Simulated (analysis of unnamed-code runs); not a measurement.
# Configuration coordinates: K_P in KPF₆

K on a P site (K_P) in KPF₆ (R3̄), in a supercell of 64 atoms, PBEsol. The upper curve is the defect before it captures an electron that waits at the conduction-band edge, the lower one after the capture. Points are runs on the straight line between the two relaxed structures, lines harmonic fits. The two panels have one scale, with a break between them.

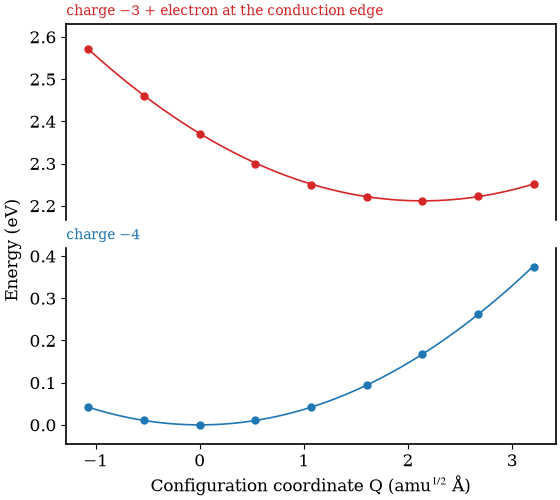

The two minima lie 2.14 amu¹ᐟ² Å apart, and the upper one is 2.21 eV higher. That 2.21 eV is the energy set free when the electron is captured; PBEsol makes gaps too small as a rule, so the true one is probably larger. The curves stay far apart near the minima, so no thermal barrier can be read off; the rate hangs on how far the vibrational states of the two overlap. The curvatures amount to vibrations of 18 meV below and 17 meV above; with the relaxation energies of 0.17 and 0.16 eV this gives Huang–Rhys factors of 9.6 and 9.3. The host's structure is taken as given; whether KPF₆ has it at room conditions isn't tested. The diagram follows a single effective mode.

Values given without a source come from calculations.

Wall times in the study that this comes from, which may hold more runs than are used here, all on 4 threads of Arm Neoverse V1, shared host:

| run | level | formula | atoms | charge | k-mesh | cutoff | runs | wall time |
| --- | --- | --- | --- | --- | --- | --- | --- | --- |
| relaxation of atoms | PBEsol | K9P7F48 | 64 | -4 | 1×1×1 | 420 eV | 1 | 1.9 min |
| relaxation of atoms | PBEsol, spin-polarised | K9P7F48 | 64 | -3 | 1×1×1 | 420 eV | 1 | 5 min |
| write-host-input (post-processing) | PBEsol | KPF6 | 8 | 0 | – | – | 2 | 0.41 to 0.46 s each |
| relaxation of atoms | PBEsol | KPF6 | 8 | 0 | 2×2×2 | 420 eV | 1 | 0.87 s |
| SCF, from a saved state | PBEsol | K9P7F48 | 64 | -4 | 1×1×1 | 420 eV | 10 | 4.1 to 9.4 s each |
| SCF, from a saved state | PBEsol | K9P7F48 | 64 | 0 | 1×1×1 | 420 eV | 2 | 32 s each |
| SCF and fields at the nuclei, from a saved state | PBEsol, spin-polarised | K9P7F48 | 64 | -3 | 1×1×1 | 420 eV | 1 | 24 s |
| SCF and bands | PBEsol | KPF6 | 8 | 0 | 2×2×2 | 420 eV | 1 | 2.7 s |
| place-levels (post-processing) | PBEsol | K9P7F48 | 64 | 0 | – | – | 1 | 0.28 s |
| SCF, from a saved state | PBEsol, spin-polarised | K9P7F48 | 64 | -3 | 1×1×1 | 420 eV | 9 | 13 to 55 s each |

Each time is that of one step. Some steps read the files of earlier runs, which need not all be listed here.
